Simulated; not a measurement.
# NaH: convergence and level of theory in optics

How far do the settings move the optical read-outs of NaH?

Main program and level: unnamed code; DFT, PBE, plane-wave PAW, default files, scalar-relativistic, independent-particle optical response without local fields.

### 1. The structure

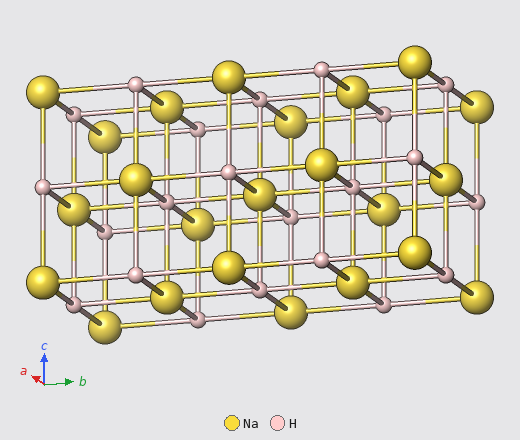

Start, viewed from a free direction; sodium yellow, hydrogen pink. 1×2×1 cells are drawn. This picture shows the conventional cell, with its axes. Some periodic images of atoms are drawn too.

### 2. Spectrum

With the density converged, the vertical transitions are summed over the zone.

Contents of input.yaml:

```yaml
crystal:
  lattice:
    - [0.0, 2.44, 2.44]
    - [2.44, 0.0, 2.44]
    - [2.44, 2.44, 0.0]
  atoms:
    - { symbol: Na, position: [0.0, 0.0, 0.0] }
    - { symbol: H, position: [0.5, 0.5, 0.5] }
kpoints:
  mp_grid: { grid: [8, 8, 8] }
scf:
  occupations: { method: fixed }
hamiltonian:
  xc: pbe
  pseudopotentials: { kind: paw }
output:
  optics:
    e_range: [0, 22]
    de: 0.05
    sigma: 0.2
    nscf_kmesh: { grid: [12, 12, 12] }
    bands: { spectra_wanted_up_to: 22 }
```

Run with:

```sh
dft run input.yaml --threads 4 --pin off --max-ram 8192MiB --backend cpu --events-out ev --progress --plain --runs-dir out
```

Numbers of over 12 decimals in the logs are rounded to 6 here.

The program printed:

```text
[...]
Crystal: 2 atoms, lattice volume = 29.054 Å³
Basis set: ecut = 420 eV, 537 PW (Γ)
Bands: 9, of which v1, the nominal top of the filled ones, is band 5 counted from 1 (4 counted from 0)
[...]
Space group: Fm-3m (ITA 225), of the structure as read, at distance tolerance 3.1e-5 Å
k-points: 29 of 512
[...]
preconditioner: auto → none  [insulator: Δε(μ)=3.703 eV  Ē_g=10.924 eV  n_scr=8 (ndim 8)  ℏωp=9.7 eV  f_vac=0.000  ε∞_Penn≈1.8]
[...]
SCF 1 converged in 8 iterations: F = -1502.678791 eV  dr2 = 5.24e-13
[...]
SCF converged after 8 iterations
Free energy (F): -1502.678791 eV
[...]
Fermi energy:    0.679020 eV
[...]
(head of the table of spectra)
# eps_inf(xx yy zz) = 3.170357 3.170357 3.170357
# eps_inf_bands = all
# eps_inf_summed_bands(xx yy zz) = 3.141752 3.141752 3.141752
# eps_inf_completed(xx yy zz) = 3.170357 3.170357 3.170357
# k_sum = mesh_cells
# eps2_relative_error = 0.0010
# eps_inf_relative_error = 0.0040
# f_sum_n_eff(xx yy zz) = 4.054597 4.054597 4.054597 of n_electrons = 10.000000
# f_sum_n_eff_momentum_only(xx yy zz) = 2.730382 2.730382 2.730382
# n_bands = 21
# n_bands_set_by = photon_energy
# valid_up_to_ev = 31.900927
# evaluated_top_ev = 94.150000
# all_electron_strengths = true
# band_completion = completed
# lanczos_steps = 4
# wanted_up_to_ev = 22.000000
# change_inside_cells = 0.0001 (estimated)
```

The job ended after 1.2 s (4 threads of AMD EPYC 9R45, shared host; peak memory 0.53 GiB; 4.2 s of CPU time).

Numbers from this step:

```
electronic dielectric constant ε∞, mean over x, y and z (by symmetry where fewer were run) : 3.170
absorption onset, first axis (α over 10⁴ cm⁻¹, or the direct gap if that lies higher)      : 4.557 eV
main peak of Im epsilon, first axis                                                        : 5.337 eV
centre of weight of the strongest loss peak in the window                                  : 10.63 eV
least direct gap on the mesh                                                               : 4.557 eV
bands summed                                                                               : 21
spectra valid up to                                                                        : 31.90 eV
program's estimate of the k-sum error in Im epsilon                                        : 0.1 %
electrons in the f-sum                                                                     : 4.055
```

The Im ε, any direction has structure finer than the step of the table below, so its rows give means over 1 eV, whole bins alone (the curve runs from 0 to 22 eV). Peaks (eV: height): 5.3: 12.0.

Table of Im ε, any direction by photon energy; means over each step:

```
photon energy (eV)  Im ε, any direction
                 3                    0
                 4               0.0957
                 5                 8.11
                 6                 5.39
                 7                 2.17
                 8                 1.12
                 9                0.795
                10                0.583
                11                0.463
                12                0.326
                13                0.252
                14                0.214
                15                0.157
                16               0.0847
                17               0.0951
                18               0.0537
                19               0.0527
                20               0.0680
                21                0.108
```

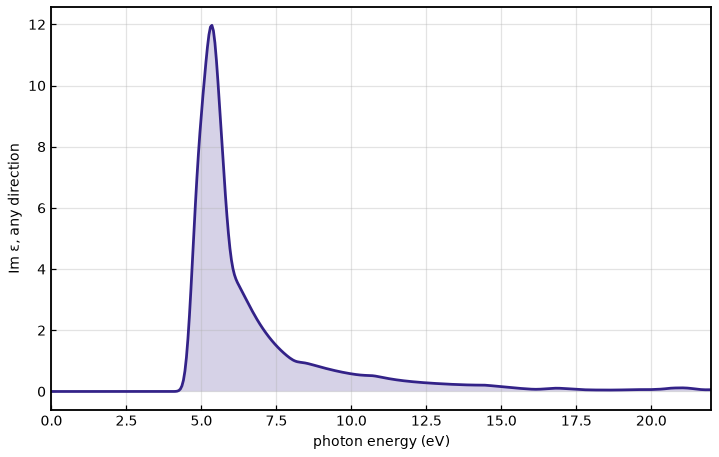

Im ε, any direction against photon energy.

### 3. Sum at the mesh points, 12×12×12

How good is the plain sum over mesh points?

Changes to input.yaml since step 2:

```diff
@@ -21,2 +21,3 @@
     nscf_kmesh: { grid: [12, 12, 12] }
+    kdotp_interpolation: "off"
     bands: { spectra_wanted_up_to: 22 }
```

The program printed:

```text
[...]
Crystal: 2 atoms, lattice volume = 29.054 Å³
Basis set: ecut = 420 eV, 537 PW (Γ)
Bands: 9, of which v1, the nominal top of the filled ones, is band 5 counted from 1 (4 counted from 0)
[...]
k-points: 29 of 512
[...]
SCF 1 converged in 8 iterations: F = -1502.678791 eV  dr2 = 5.24e-13
[...]
SCF converged after 8 iterations
Free energy (F): -1502.678791 eV
[...]
Fermi energy:    0.679020 eV
[...]
(head of the table of spectra)
# eps_inf(xx yy zz) = 3.170280 3.170280 3.170280
# eps_inf_bands = all
# eps_inf_summed_bands(xx yy zz) = 3.141716 3.141716 3.141716
# eps_inf_completed(xx yy zz) = 3.170280 3.170280 3.170280
# k_sum = mesh_points (output.optics.kdotp_interpolation: off)
# eps_inf_relative_error = 0.0008
# f_sum_n_eff(xx yy zz) = 4.055062 4.055062 4.055062 of n_electrons = 10.000000
# f_sum_n_eff_momentum_only(xx yy zz) = 2.730996 2.730996 2.730996
# n_bands = 21
# n_bands_set_by = photon_energy
# valid_up_to_ev = 31.924366
# evaluated_top_ev = 94.150000
# all_electron_strengths = true
# band_completion = completed
# lanczos_steps = 5
# wanted_up_to_ev = 22.000000
```

Wall time 0.87 s (4 threads); peak memory 0.36 GiB; 2.8 s of CPU time.

Read-outs, printed or worked out from the files:

- centre of weight of the strongest loss peak in the window: 10.79 eV
- spectra valid up to: 31.92 eV

The sum runs over mesh points 0.19 Å⁻¹ apart with no interpolation, so peaks are partly noise of the mesh and static values carry its error.

The Im ε has structure finer than the step of the table below, so its rows give means over 2 eV, whole bins alone (the curve runs from 0 to 22 eV). Peaks (eV: height): base run 5.3: 12.0; sum at the mesh points, 12×12×12 5.5: 12.0.

The runs together. The Im ε by photon energy; means over each step:

```
photon energy (eV)  base run  sum at the mesh points, 12×12×12
                 2         0                                 0
                 4      1.34                              1.33
                 6      6.10                              6.08
                 8      1.22                              1.25
                10     0.600                             0.598
                12     0.335                             0.335
                14     0.212                             0.202
                16     0.101                             0.106
                18    0.0608                            0.0588
                20    0.0760                            0.0769
```

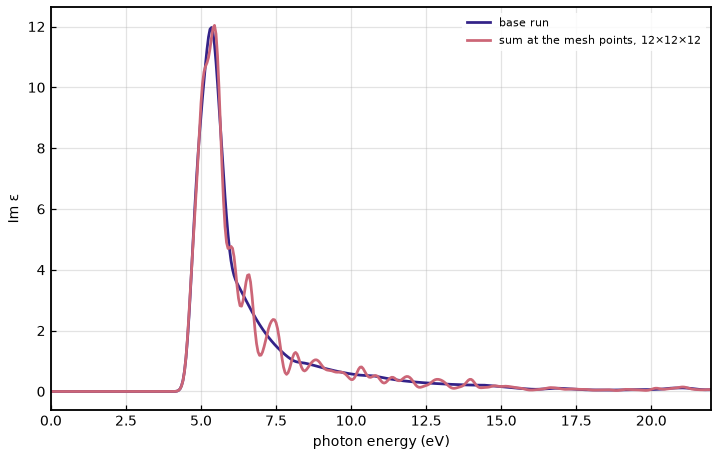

Im ε, plotted against photon energy.

ε∞ stays at 3.17, the least direct gap stays at 4.56 eV and the centre of weight of the strongest loss peak goes from 10.6 to 10.8 eV, in 70 % of the base run's time.

### 4. Norm-conserving files

Against step 2, at the same geometry, the potentials and the cutoff change.

Another family of potentials for the same physics.

This step: DFT, PBE, plane waves, norm-conserving files, scalar-relativistic, independent-particle optical response without local fields.

Changes to input.yaml since step 3:

```diff
@@ -14,3 +14,3 @@
   xc: pbe
-  pseudopotentials: { kind: paw }
+  pseudopotentials: { kind: nc }
 output:
@@ -21,3 +21,2 @@
     nscf_kmesh: { grid: [12, 12, 12] }
-    kdotp_interpolation: "off"
     bands: { spectra_wanted_up_to: 22 }
```

The cutoff isn't typed and follows the default for these files.

The program printed:

```text
[...]
Crystal: 2 atoms, lattice volume = 29.054 Å³
Basis set: ecut = 1197.300995 eV, 2733 PW (Γ)
Bands: 9, of which v1, the nominal top of the filled ones, is band 5 counted from 1 (4 counted from 0)
[...]
k-points: 29 of 512
[...]
SCF 1 converged in 6 iterations: F = -1260.202113 eV  dr2 = 2.82e-8
[...]
SCF converged after 6 iterations
Free energy (F): -1260.202113 eV
[...]
Fermi energy:    0.599662 eV
[...]
(head of the table of spectra)
# eps_inf(xx yy zz) = 3.171088 3.171088 3.171088
# eps_inf_bands = all
# eps_inf_summed_bands(xx yy zz) = 3.140591 3.140591 3.140591
# eps_inf_completed(xx yy zz) = 3.171088 3.171088 3.171088
# k_sum = mesh_cells
# eps2_relative_error = 0.0010
# eps_inf_relative_error = 0.0040
# f_sum_n_eff(xx yy zz) = 4.024109 4.024109 4.024109 of n_electrons = 10.000000
# f_sum_n_eff_momentum_only(xx yy zz) = 4.548565 4.548565 4.548565
# n_bands = 21
# n_bands_set_by = photon_energy
# valid_up_to_ev = 31.901338
# evaluated_top_ev = 94.150000
# band_completion = completed
# lanczos_steps = 8
# wanted_up_to_ev = 22.000000
# change_inside_cells = 0.0001 (estimated)
```

The job ended after 1.6 s (4 threads; peak memory 0.63 GiB; 5.8 s of CPU time).

This step gave:

| Property | Result |
| --- | --- |
| electronic dielectric constant ε∞, mean over x, y and z (by symmetry where fewer were run) | 3.171 |
| main peak of Im epsilon, first axis | 5.340 eV |
| centre of weight of the strongest loss peak in the window | 10.62 eV |
| spectra valid up to | 31.90 eV |
| electrons in the f-sum | 4.024 |

The Im ε has structure finer than the step of the table below, so its rows give means over 2 eV, whole bins alone (the curve runs from 0 to 22 eV). Peaks (eV: height): base run 5.3: 12.0; norm-conserving files 5.3: 12.0.

The runs together. The Im ε by photon energy; means over each step:

```
photon energy (eV)  base run  norm-conserving files
                 2         0                      0
                 4      1.34                   1.33
                 6      6.10                   6.10
                 8      1.22                   1.22
                10     0.600                  0.600
                12     0.335                  0.335
                14     0.212                  0.212
                16     0.101                  0.101
                18    0.0608                 0.0609
                20    0.0760                 0.0758
```

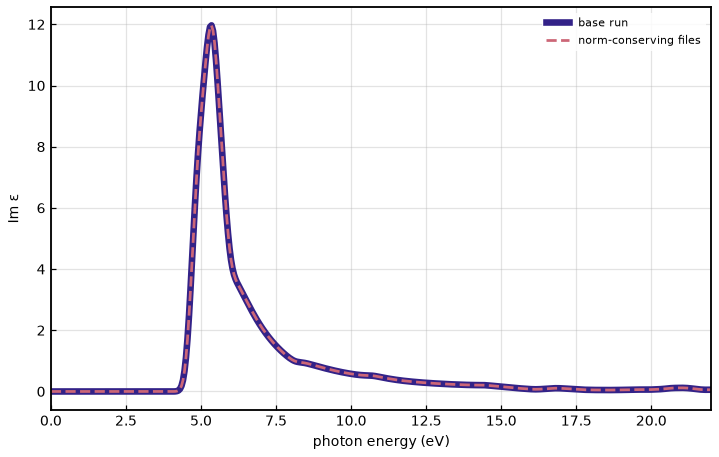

Im ε against photon energy.

ε∞ stays at 3.17, the least direct gap stays at 4.56 eV, the onset stays at 4.56 eV and the main peak stays at 5.34 eV, at 1.3 times the base run's time.

### 5. All-electron LAPW

The same functional with all electrons and no frozen core.

This step: DFT, PBE, all-electron LAPW, scalar-relativistic, independent-particle optical response without local fields.

Changes to input.yaml since step 4:

```diff
@@ -14,3 +14,3 @@
   xc: pbe
-  pseudopotentials: { kind: nc }
+  pseudopotentials: { kind: all_electron, lapw: {} }
 output:
```

The program printed:

```text
[...]
Crystal: 2 atoms, lattice volume = 29.054 Å³
Basis set: ecut = 185.420762 eV, 169 PW (Γ), exchange–correlation at level 2
Bands: 9, of which v1, the nominal top of the filled ones, is band 5 counted from 1 (4 counted from 0)
[...]
k-points: 29 of 512
[...]
SCF 1 converged in 8 iterations: F = -4436.337075 eV  dr2 = 1.85e-14
[...]
SCF converged after 8 iterations
Free energy (F): -4436.337075 eV
[...]
Fermi energy:    0.489858 eV
[...]
(head of the table of spectra)
# eps_inf(xx yy zz) = 3.143642 3.143642 3.143642
# eps_inf_bands = summed_not_served
# eps_inf_summed_bands(xx yy zz) = 3.143642 3.143642 3.143642
# eps_inf_relative_error = 0.0007
# f_sum_n_eff(xx yy zz) = 4.261596 4.261596 4.261596 of n_electrons = 10.000000
# n_bands = 23
# n_bands_set_by = photon_energy
# valid_up_to_ev = 34.855169
# evaluated_top_ev = 96.500000
```

The job ended after 1.2 s (4 threads; peak memory 0.29 GiB; 4.1 s of CPU time).

Numbers from this step:

```
electronic dielectric constant ε∞, mean over x, y and z (by symmetry where fewer were run) : 3.144
centre of weight of the strongest loss peak in the window                                  : 10.93 eV
least direct gap on the mesh                                                               : 4.556 eV
bands summed                                                                               : 23
spectra valid up to                                                                        : 34.86 eV
electrons in the f-sum                                                                     : 4.262
```

The sum runs over mesh points 0.19 Å⁻¹ apart with no interpolation, so peaks are partly noise of the mesh and static values carry its error.

The Im ε has structure finer than the step of the table below, so its rows give means over 2 eV, whole bins alone (the curve runs from 0 to 22 eV). Peaks (eV: height): base run 5.3: 12.0; all-electron LAPW 5.5: 12.0.

The runs together. The Im ε by photon energy; means over each step:

```
photon energy (eV)  base run  all-electron LAPW
                 2         0                  0
                 4      1.34               1.33
                 6      6.10               6.08
                 8      1.22               1.25
                10     0.600              0.598
                12     0.335              0.335
                14     0.212              0.203
                16     0.101              0.106
                18    0.0608             0.0588
                20    0.0760             0.0768
```

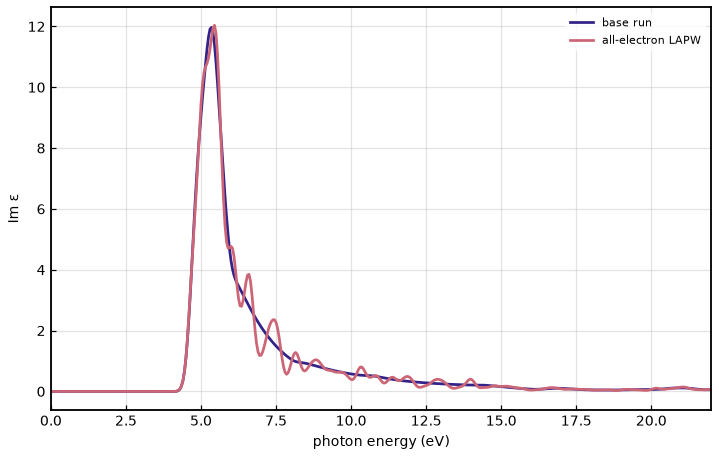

Im ε, plotted against photon energy.

ε∞ goes from 3.17 to 3.14, the least direct gap stays at 4.56 eV and the centre of weight of the strongest loss peak goes from 10.6 to 10.9 eV, at about the same cost. This run lacks the estimate for the higher bands; the summed bands alone gave 3.14 in the other. Part of this change is the error of a sum at mesh points without interpolation, not the method.

### 6. Cost and result

Times are for 4 threads of AMD EPYC 9R45, shared host. The runs compared:

```
no.                                                 run  centre of weight of the strongest loss peak in the window (eV)  electronic dielectric constant ε∞, mean over x, y and z (by symmetry where fewer were run)  least direct gap on the mesh (eV)    time  memory (GiB)
  1                                            spectrum                                                           10.63                                                                                       3.170                              4.557   1.2 s          0.53
  2  sum at the mesh points, 12×12×12 (k not converged)                                                           10.79                                                                                       3.170                              4.557  0.87 s          0.36
  3                               norm-conserving files                                                           10.62                                                                                       3.171                              4.557   1.6 s          0.63
  4                 all-electron LAPW (k not converged)                                                           10.93                                                                                       3.144                              4.556   1.2 s          0.29
```

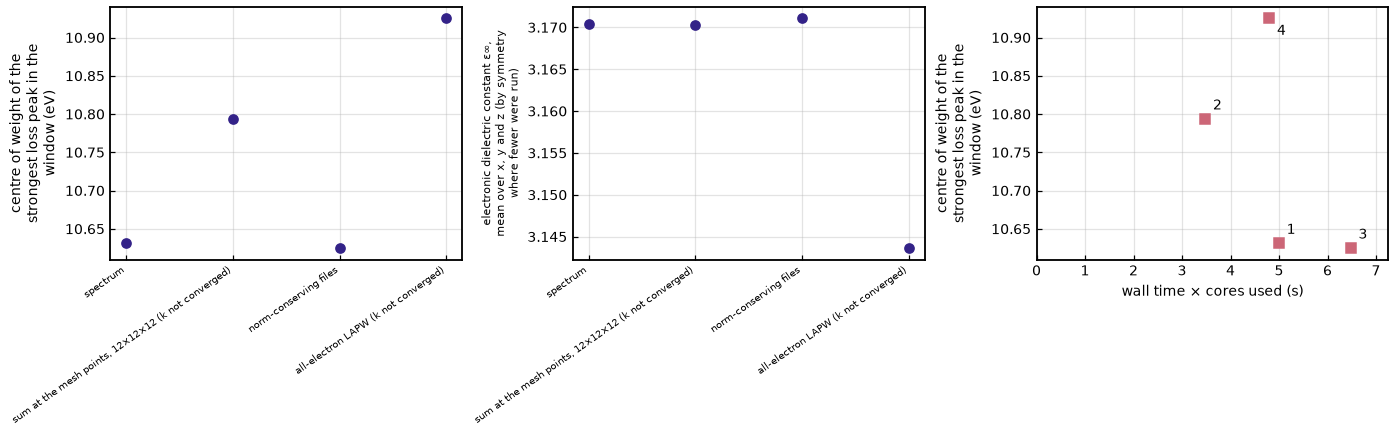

The series as plots; the last panel sets the first result against cost, with the runs numbered as in the table.

### 7. Results

```json
{
  "electronic dielectric constant ε∞, mean over x, y and z (by symmetry where fewer were run) (independent particles)": "3.17",
  "absorption onset, first axis (α over 10⁴ cm⁻¹, or the direct gap if that lies higher)": "4.56 eV",
  "main peak of Im epsilon, first axis": "5.34 eV",
  "centre of weight of the strongest loss peak in the window, first axis": "10.6 eV"
}
```

**Reading.** ε∞ changes by under 1 % in “all-electron LAPW, against the summed bands alone”, “norm-conserving files” and “sum at the mesh points, 12×12×12”. Lines 0.2 eV wide carry a tail of absorption under the direct gap, past the threshold already at 4.32 eV. Excitons and phonon-assisted transitions are missing, and so are local fields; PBE gaps are as a rule too small, which pulls the onset down and ε∞ up. In the base run ε includes the program's bounded estimate of what the bands above those summed add.

[Logs are printed without paths, hosts, clocks, repeated set-up lines and the standing remarks that a program may print on its own settings, such as how far it seeks lower states.]

[Hosts, paths, dates, database ids (printed as entryN), source tags and the programs' standing remarks are cut or masked in the printed files.]
